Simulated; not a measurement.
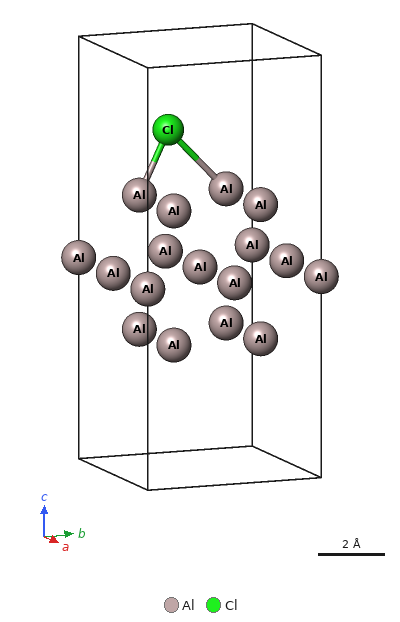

The starting structure (ball-and-stick view of the cell of the calculation, with the vacuum cut short, seen slightly off an axis). An atom can appear more than once, as a periodic image.

Geometry relaxation, with input and output: Al₁₂Cl (part 1 of 2)

- system: Al₁₂Cl (slab, 13 atoms in the cell)
- method: DFT PBE, scalar-relativistic, plane waves, PAW, PAW set soft_1, no spin polarisation

The structure derives from an entry of the Crystallography Open Database. The input holds or restrains some coordinates. Forces given for the steps count only the free coordinates.

### Input file
```yaml
crystal:
  lattice:
    - [5.7135165837, 0.0, 0.0]
    - [0.0, 5.7135165837, 0.0]
    - [0.0, 0.0, 19.6746954317]
  atoms:
    - { symbol: Al, position: [0.25, 0.25, 0.2033068321] }
    - { symbol: Al, position: [0.25, 0.75, 0.2033068321] }
    - { symbol: Al, position: [0.75, 0.25, 0.2033068321] }
    - { symbol: Al, position: [0.75, 0.75, 0.2033068321] }
    - { symbol: Al, position: [0.0, 0.0, 0.3092728609] }
    - { symbol: Al, position: [0.0, 0.5, 0.3092728609] }
    - { symbol: Al, position: [0.5, 0.0, 0.3092728609] }
    - { symbol: Al, position: [0.5, 0.5, 0.3092728609] }
    - { symbol: Al, position: [0.25, 0.25, 0.4154928578] }
    - { symbol: Al, position: [0.25, 0.75, 0.4154928578] }
    - { symbol: Al, position: [0.75, 0.25, 0.4154928578] }
    - { symbol: Al, position: [0.75, 0.75, 0.4154928578] }
    - { symbol: Cl, position: [0.25, 0.4166666667, 0.5154970958] }
basis:
  ecutwfc: 420
kpoints:
  mp_grid: { grid: [5, 5, 1] }
hamiltonian:
  xc: pbe
  pseudopotentials: { kind: paw, paw: { folder: soft_1 } }
scf:
  occupations: { method: gaussian, width: 0.1 }
output:
  forces: true
  eigenvalues: true
relax:
  adjacent_minimum: "off"
  f_tol: 0.025
  max_steps: 16
  constraints:
    - { sites: [0, 1, 2, 3, 4, 5, 6, 7, 8, 9, 10, 11] }
    - { sites: [12], fix: xy }
efield:
  axis: 3
  dipole_correction: true
  ramp_width: 0.04
```

Launched with:
```bash
dft run input.yaml --threads 1 --pin off --max-ram 3072MiB --backend cpu --events-out ev --progress --plain --runs-dir out
```

### The program's output
```
Engine: dft, aarch64-unknown-linux-gnu
Pseudopotentials: kind: paw
Pseudopotential: Al, paw, valence charge 3, recommended cutoff 420 eV (normal), [file]
Pseudopotential: Cl, paw, valence charge 7, recommended cutoff 420 eV (normal), [file]
Functional definition: PBE
  parameter kappa = 0.804
  parameter beta = 0.06672455060314922
  exchange = pbe_x(kappa = kappa, mu = beta*pi^2/3)
  correlation = pbe_c(beta = beta)
Crystal: 13 atoms, lattice volume = 642.266 Å³
Basis set: ecut = 420 eV, 12653 PW (Γ), exchange–correlation on 80×80×270 points (8 copies of the dense FFT grid, shifted against one another)
Bands: 35, of which v1, the nominal top of the filled ones, is band 22 counted from 1 (21 counted from 0)
Symmetry: 2 space group operations
Space group: Pm (ITA 6), of the structure as read, at distance tolerance 8.6e-5 Å
k-points: 9 of 25 (time reversal used)
Non-local potential: Al, projectors of the file, l = 0: 2, l = 1: 2, l = 2: 1
Non-local potential: Cl, projectors of the file, l = 0: 2, l = 1: 2, l = 2: 1
PAW form: soft (Blöchl's): semilocal exchange-correlation on the pseudo side does not see the compensation charge
PAW one-centre angular grid: Al, 110 points (default); XC on 64 Gauss nodes
PAW one-centre angular grid: Cl, 110 points (default); XC on 64 Gauss nodes
Initial density: superposition of atomic densities (neutral atoms: chi_scale 0, normalization atom)
Initial wavefunctions: pseudopotential atomic-orbital guess
Functional: x = pbe(κ = 0.804, μ = 0.2195149727645171), c = pbe(β = 0.06672455060314922)
SCF iter   1: F=—  HF=-7529.192133 eV  |F-HF|=—  |Δ(HF+E_count)|=         —  Δρ=1.56e-2  dr2=7.44e0  ethr=3.10e-3  p=-0.000 e·Å  D=-5.75e-8 V/Å  ΔV_dip=0.00 eV  dr2_dipole=1.22e-2  V_vac-E_F(+/−)=6.13/6.13 eV  ⟨swp⟩=9.6  Hψ=1968  notcnv=0
efield: sawtooth ramp at fractional position 0.8394 (placed from the atoms, in the widest stretch of the axis that holds none; the zero of the levels goes with the place), width 0.0400; the density the first Hamiltonian is built on has a dipole p = -0.000 e·Å; the dipole correction subtracts the counter field D = -5.75e-8 V/Å, which shifts the + side's vacuum level by +0.00 eV against the − side's; the planar-averaged density in the ramp window peaks in size at 1.8e-7 e/Å³
preconditioner: auto → LDOS  [metal: Δε(μ)=0.009 eV  Ē_g=6.295 eV  σ=0.100 eV  W_gap=0.05  n_scr=66 (ndim 8)  ℏωp=9.4 eV  f_vac=0.488  D(μ)=6.49/eV (n_scr^D=28)  β→1.0]
SCF iter   2: F=—  HF=-7527.631752 eV  |F-HF|=—  |Δ(HF+E_count)|=    1.56e0  Δρ=6.97e-3  dr2=4.38e-1  ethr=3.10e-3  p=0.005 e·Å  D=1.38e-3 V/Å  ΔV_dip=-0.03 eV  dr2_dipole=1.13e-2  V_vac-E_F(+/−)=4.67/4.70 eV  ⟨swp⟩=3.1  Hψ=731  notcnv=0  defer=40
SCF iter   3: F=—  HF=-7527.658900 eV  |F-HF|=—  |Δ(HF+E_count)|=   2.71e-2  Δρ=2.84e-3  dr2=1.12e-1  ethr=1.02e-3  p=-0.079 e·Å  D=-2.21e-2 V/Å  ΔV_dip=0.44 eV  dr2_dipole=3.03e-5  V_vac-E_F(+/−)=5.06/4.63 eV  ⟨swp⟩=2.7  Hψ=558  notcnv=0  defer=40
SCF iter   4: F=—  HF=-7527.629856 eV  |F-HF|=—  |Δ(HF+E_count)|=   2.90e-2  Δρ=8.48e-4  dr2=1.63e-2  ethr=2.61e-4  p=-0.051 e·Å  D=-1.44e-2 V/Å  ΔV_dip=0.28 eV  dr2_dipole=4.03e-4  V_vac-E_F(+/−)=4.82/4.54 eV  ⟨swp⟩=2.3  Hψ=490  notcnv=0  defer=40
SCF iter   5: F=—  HF=-7527.626297 eV  |F-HF|=—  |Δ(HF+E_count)|=   3.56e-3  Δρ=1.72e-4  dr2=1.24e-3  ethr=3.78e-5  p=-0.059 e·Å  D=-1.67e-2 V/Å  ΔV_dip=0.33 eV  dr2_dipole=3.98e-5  V_vac-E_F(+/−)=4.81/4.49 eV  ⟨swp⟩=2.0  Hψ=436  notcnv=0  defer=40
SCF iter   6: F=—  HF=-7527.626206 eV  |F-HF|=—  |Δ(HF+E_count)|=   9.14e-5  Δρ=8.09e-5  dr2=1.79e-4  ethr=2.88e-6  p=-0.061 e·Å  D=-1.73e-2 V/Å  ΔV_dip=0.34 eV  dr2_dipole=2.10e-5  V_vac-E_F(+/−)=4.80/4.46 eV  ⟨swp⟩=2.6  Hψ=523  notcnv=0  defer=40
SCF iter   7: F=-7527.626212 eV  HF=-7527.626208 eV  |F-HF|=3.72e-6  |Δ(HF+E_count)|=   2.41e-6  Δρ=2.63e-5  dr2=6.83e-6  ethr=3.63e-8  p=-0.061 e·Å  D=-1.73e-2 V/Å  ΔV_dip=0.34 eV  dr2_dipole=4.50e-7  V_vac-E_F(+/−)=4.80/4.46 eV  ⟨swp⟩=22.8  Hψ=2645  notcnv=0
SCF 1 converged in 7 iterations: F = -7527.626212 eV  dr2 = 6.83e-6
  greatest PAW one-centre occupation: 0.909 electrons in one spin orbital (limit 2), on the Cl atom at site 12 (counted from 0), in its partial waves of l = 0
relax step   1: F+E_penalty+E_count = -7527.62621216 eV  Δ(F+E_penalty+E_count) = +0.000e0 eV  max|allowed force component| = 6.394e-1 eV/Å  Δτ_max = 0.0000 Å  (7 SCF iters, dr2 threshold 1.56e-5 eV, accepted)
Initial density: handed on by an earlier stage of this run
Initial wavefunctions: those handed on with the density
iter 1 solved again at ethr=2.18e-5 eV; its pass at ethr=3.10e-3 eV (dr2=9.39e-3 eV) is discarded
SCF iter   1: F=—  HF=-7527.646656 eV  |F-HF|=—  |Δ(HF+E_count)|=         —  Δρ=6.97e-4  dr2=1.07e-2  ethr=2.18e-5  p=-0.061 e·Å  D=-1.73e-2 V/Å  ΔV_dip=0.34 eV  dr2_dipole=3.42e-3  V_vac-E_F(+/−)=4.80/4.46 eV  ⟨swp⟩=2.6  Hψ=977  notcnv=0  defer=60
efield: sawtooth ramp at fractional position 0.8394 (handed on by an earlier solve), width 0.0400; the density the first Hamiltonian is built on has a dipole p = -0.061 e·Å; the dipole correction subtracts the counter field D = -1.73e-2 V/Å, which shifts the + side's vacuum level by +0.34 eV against the − side's; the planar-averaged density in the ramp window peaks in size at 1.6e-6 e/Å³
preconditioner: auto → LDOS  [metal: Δε(μ)=0.027 eV  Ē_g=6.158 eV  σ=0.100 eV  W_gap=0.15  n_scr=66 (ndim 8)  ℏωp=9.4 eV  f_vac=0.507  D(μ)=3.46/eV (n_scr^D=6)  β→1.0]
SCF iter   2: F=—  HF=-7527.646320 eV  |F-HF|=—  |Δ(HF+E_count)|=   3.36e-4  Δρ=7.00e-4  dr2=7.53e-3  ethr=2.18e-5  p=-0.089 e·Å  D=-2.51e-2 V/Å  ΔV_dip=0.49 eV  dr2_dipole=1.09e-3  V_vac-E_F(+/−)=4.94/4.45 eV  ⟨swp⟩=2.6  Hψ=462  notcnv=0  defer=60
SCF iter   3: F=—  HF=-7527.644258 eV  |F-HF|=—  |Δ(HF+E_count)|=   2.06e-3  Δρ=7.35e-5  dr2=1.18e-4  ethr=1.75e-5  p=-0.078 e·Å  D=-2.20e-2 V/Å  ΔV_dip=0.43 eV  dr2_dipole=3.80e-6  V_vac-E_F(+/−)=4.88/4.45 eV  ⟨swp⟩=2.0  Hψ=435  notcnv=0  defer=60
SCF iter   4: F=-7527.644234 eV  HF=-7527.644237 eV  |F-HF|=2.16e-6  |Δ(HF+E_count)|=   2.16e-5  Δρ=2.28e-5  dr2=7.07e-6  ethr=5.94e-8  p=-0.079 e·Å  D=-2.23e-2 V/Å  ΔV_dip=0.44 eV  dr2_dipole=1.37e-8  V_vac-E_F(+/−)=4.89/4.45 eV  ⟨swp⟩=15.9  Hψ=2396  notcnv=0
SCF 2 converged in 4 iterations: F = -7527.644234 eV  dr2 = 7.07e-6
  greatest PAW one-centre occupation: 0.908 electrons in one spin orbital (limit 2), on the Cl atom at site 12 (counted from 0), in its partial waves of l = 0
relax step   2: F+E_penalty+E_count = -7527.64423441 eV  Δ(F+E_penalty+E_count) = -1.802e-2 eV  max|allowed force component| = 2.713e-1 eV/Å  Δτ_max = 0.0399 Å  (4 SCF iters, dr2 threshold 2.56e-5 eV, accepted)
SCF iter   1: F=—  HF=-7527.650151 eV  |F-HF|=—  |Δ(HF+E_count)|=         —  Δρ=5.26e-4  dr2=6.19e-3  ethr=1.46e-4  p=-0.079 e·Å  D=-2.23e-2 V/Å  ΔV_dip=0.44 eV  dr2_dipole=2.01e-3  V_vac-E_F(+/−)=4.89/4.45 eV  ⟨swp⟩=2.1  Hψ=664  notcnv=0  defer=52
efield: sawtooth ramp at fractional position 0.8394 (handed on by an earlier solve), width 0.0400; the density the first Hamiltonian is built on has a dipole p = -0.079 e·Å; the dipole correction subtracts the counter field D = -2.23e-2 V/Å, which shifts the + side's vacuum level by +0.44 eV against the − side's; the planar-averaged density in the ramp window peaks in size at 1.6e-6 e/Å³
preconditioner: auto → LDOS  [metal: Δε(μ)=0.025 eV  Ē_g=6.137 eV  σ=0.100 eV  W_gap=0.14  n_scr=66 (ndim 8)  ℏωp=9.4 eV  f_vac=0.506  D(μ)=3.44/eV (n_scr^D=6)  β→1.0]
SCF iter   2: F=—  HF=-7527.649883 eV  |F-HF|=—  |Δ(HF+E_count)|=   2.67e-4  Δρ=5.25e-4  dr2=4.24e-3  ethr=1.44e-5  p=-0.101 e·Å  D=-2.84e-2 V/Å  ΔV_dip=0.56 eV  dr2_dipole=6.36e-4  V_vac-E_F(+/−)=5.01/4.45 eV  ⟨swp⟩=2.7  Hψ=586  notcnv=0  defer=53
SCF iter   3: F=—  HF=-7527.648685 eV  |F-HF|=—  |Δ(HF+E_count)|=   1.20e-3  Δρ=7.19e-5  dr2=1.13e-4  ethr=9.87e-6  p=-0.092 e·Å  D=-2.59e-2 V/Å  ΔV_dip=0.51 eV  dr2_dipole=3.79e-6  V_vac-E_F(+/−)=4.96/4.45 eV  ⟨swp⟩=2.1  Hψ=454  notcnv=0  defer=53
SCF iter   4: F=—  HF=-7527.648660 eV  |F-HF|=—  |Δ(HF+E_count)|=   2.46e-5  Δρ=2.06e-5  dr2=5.20e-6  ethr=2.63e-7  p=-0.093 e·Å  D=-2.62e-2 V/Å  ΔV_dip=0.52 eV  dr2_dipole=8.08e-8  V_vac-E_F(+/−)=4.96/4.45 eV  ⟨swp⟩=3.0  Hψ=491  notcnv=0  defer=53
SCF iter   5: F=-7527.648659 eV  HF=-7527.648661 eV  |F-HF|=2.37e-6  |Δ(HF+E_count)|=   1.15e-6  Δρ=9.16e-6  dr2=2.39e-6  ethr=1.07e-8  p=-0.093 e·Å  D=-2.62e-2 V/Å  ΔV_dip=0.52 eV  dr2_dipole=6.74e-7  V_vac-E_F(+/−)=4.96/4.45 eV  ⟨swp⟩=15.6  Hψ=2011  notcnv=0
SCF 3 converged in 5 iterations: F = -7527.648659 eV  dr2 = 2.39e-6
relax step   3: F+E_penalty+E_count = -7527.64865897 eV  Δ(F+E_penalty+E_count) = -4.425e-3 eV  max|allowed force component| = 2.073e-2 eV/Å  Δτ_max = 0.0306 Å  (5 SCF iters, dr2 threshold 4.60e-6 eV, accepted)
iter 1 solved again at ethr=5.99e-9 eV; its pass at ethr=3.10e-3 eV (dr2=2.58e-6 eV) is discarded
SCF iter   1: F=—  HF=-7527.648728 eV  |F-HF|=—  |Δ(HF+E_count)|=         —  Δρ=9.34e-6  dr2=2.58e-6  ethr=5.99e-9  p=-0.093 e·Å  D=-2.62e-2 V/Å  ΔV_dip=0.52 eV  dr2_dipole=7.45e-7  V_vac-E_F(+/−)=4.96/4.45 eV  ⟨swp⟩=1.0  Hψ=846  notcnv=0
efield: sawtooth ramp at fractional position 0.8394 (handed on by an earlier solve), width 0.0400; the density the first Hamiltonian is built on has a dipole p = -0.093 e·Å; the dipole correction subtracts the counter field D = -2.62e-2 V/Å, which shifts the + side's vacuum level by +0.52 eV against the − side's; the planar-averaged density in the ramp window peaks in size at 1.7e-6 e/Å³
preconditioner: auto → LDOS  [metal: Δε(μ)=0.025 eV  Ē_g=6.130 eV  σ=0.100 eV  W_gap=0.14  n_scr=66 (ndim 8)  ℏωp=9.4 eV  f_vac=0.506  D(μ)=3.49/eV (n_scr^D=6)  β→1.0]
SCF iter   2: F=—  HF=-7527.648662 eV  |F-HF|=—  |Δ(HF+E_count)|=   6.64e-5  Δρ=8.18e-6  dr2=1.72e-6  ethr=5.99e-9  p=-0.093 e·Å  D=-2.61e-2 V/Å  ΔV_dip=0.51 eV  dr2_dipole=4.01e-7  V_vac-E_F(+/−)=4.96/4.45 eV  ⟨swp⟩=2.0  Hψ=449  notcnv=0
SCF iter   3: F=-7527.648661 eV  HF=-7527.648661 eV  |F-HF|=2.61e-9  |Δ(HF+E_count)|=   2.71e-7  Δρ=1.52e-6  dr2=3.97e-8  ethr=2.33e-10  p=-0.093 e·Å  D=-2.62e-2 V/Å  ΔV_dip=0.51 eV  dr2_dipole=8.30e-9  V_vac-E_F(+/−)=4.96/4.45 eV  ⟨swp⟩=5.9  Hψ=1496  notcnv=0
SCF 4 converged in 3 iterations: F = -7527.648661 eV  dr2 = 3.97e-8
relax step   4: F+E_penalty+E_count = -7527.64866138 eV  Δ(F+E_penalty+E_count) = -2.409e-6 eV  max|allowed force component| = 2.117e-2 eV/Å  Δτ_max = 0.0000 Å  (3 SCF iters, accepted)
```

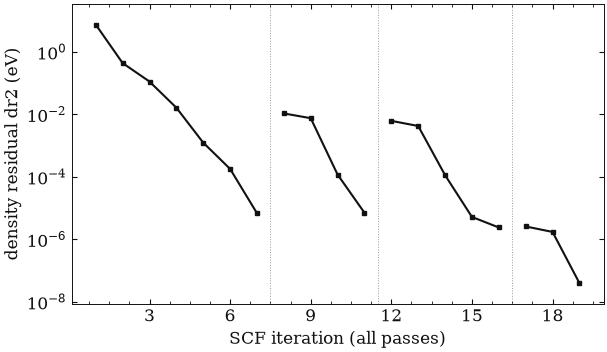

Convergence of the self-consistent field: density residual dr2 against the SCF iteration. The dotted lines part the SCF passes of the relaxation: geometry steps, rejected trials and re-solves on a re-selected basis. The passes take 7, 4, 5 and 3 iterations.

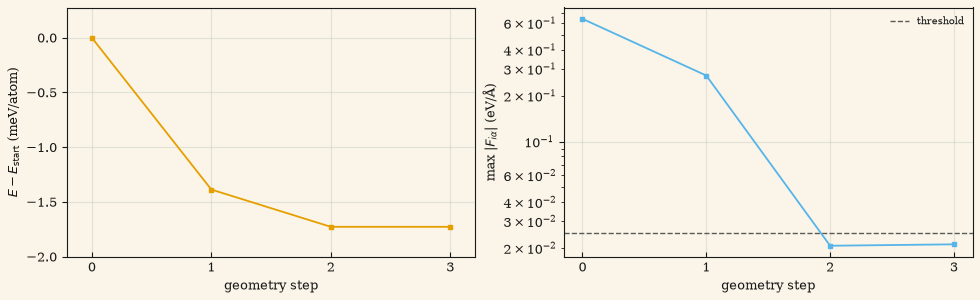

Progress of the restrained relaxation, step by step (the first geometry is step 0 here and step 1 in the log).

Cost: a run of the PBE relaxation behind this (13 atoms in its input) took 75 s of wall time on one thread of Arm Neoverse V1, with a peak memory of 0.63 GiB. The host was shared, and the program was a development build.
